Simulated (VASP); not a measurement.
# Density of states of MoTe₂

MoTe₂, hexagonal, space group P6₃/mmc (No. 194), a = 3.552 Å and c = 14.848 Å. Calculated in VASP with the PBE functional (9 × 9 × 2 k-points). The cell was relaxed with PBE. Without dispersion forces it leaves the layers too far apart. Zero is the top of the valence band.

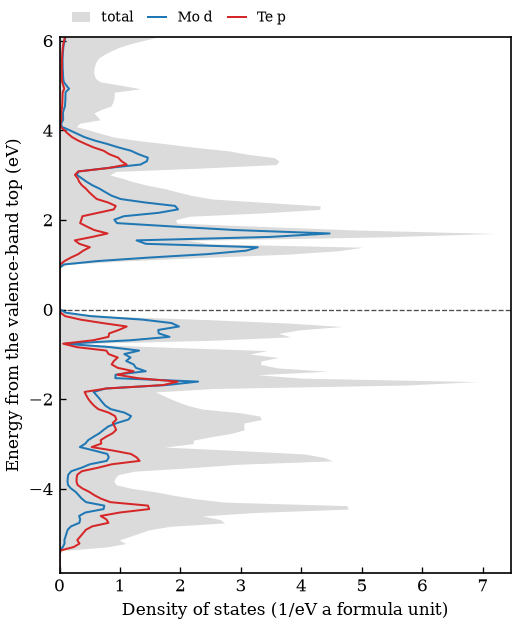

Between 0 and 0.98 eV the mesh has no states: that is the gap. A run along a band path gives 0.90 eV. The filled states reach without a break from zero down to about −5.4 eV and hold 14 electrons a formula unit. The run's other 12 electrons a formula unit lie deeper. In the first eV above the gap the states are mostly Mo d (about 60 %). Gaps from PBE tend to be too small. The curves by orbital and the shares of the total count only what lies inside spheres round the atoms; the rest lies between them. Spin–orbit coupling is left out; with Te in the crystal it would split and shift some of these bands, gaps included.

The run (VASP, SCF and DOS, PBE, Te2Mo, 6 atoms, k-mesh 9×9×2, cutoff 400 eV) took 27 s on 4 MPI ranks of Intel Xeon Platinum 8488C (Sapphire Rapids), shared host.
